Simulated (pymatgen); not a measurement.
# Powder pattern of ZnF₂

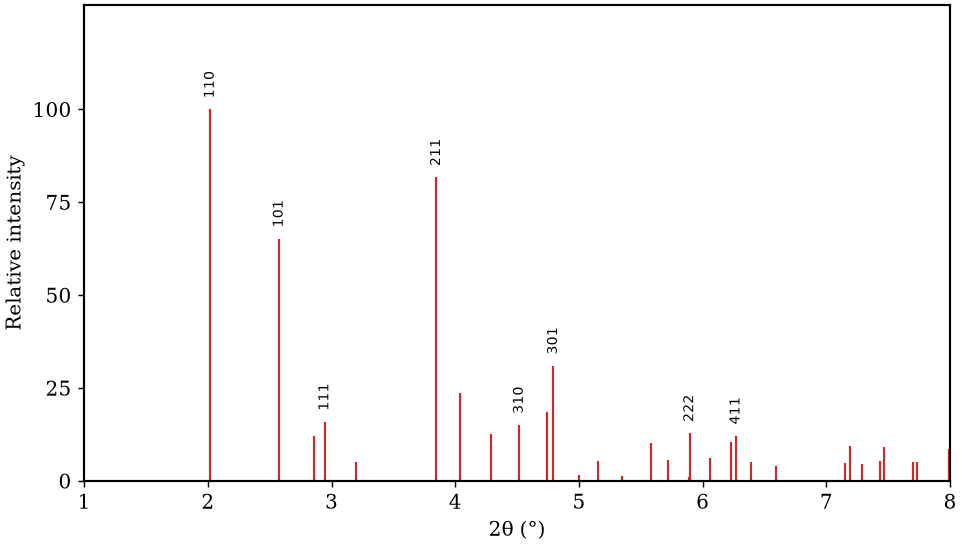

ZnF₂ in the tetragonal space group P4₂/mnm; a = 4.705 Å and c = 3.134 Å. This is a computed pattern, not a measured one: kinematic X-ray intensities for X-rays of 0.1173 Å from 1° to 8°, with the atoms at rest and neutral spherical atoms. Lines under 1 % of the strongest are left out.

The highest line, (110), stands at 2θ = 2.02° (d = 3.327 Å). The next strongest, (211) at 3.85°, reaches 82 % of it.

The nine strongest lines:

| 2θ (°) | d (Å) | hkl | planes | relative intensity |
| --- | --- | --- | --- | --- |
| 2.02 | 3.327 | 110 | 4 | 100 |
| 2.58 | 2.608 | 101 | 8 | 65 |
| 2.95 | 2.281 | 111 | 8 | 16 |
| 3.85 | 1.747 | 211 | 16 | 82 |
| 4.04 | 1.663 | 220 | 4 | 24 |
| 4.52 | 1.488 | 310 | 8 | 15 |
| 4.74 | 1.417 | 112 | 8 | 19 |
| 4.79 | 1.403 | 301 | 8 | 31 |
| 5.89 | 1.141 | 222 | 8 | 13 |

The run (pymatgen, X-ray powder pattern, ZnF2) took 2.4 s on 1 thread of Arm Neoverse N1, shared host.
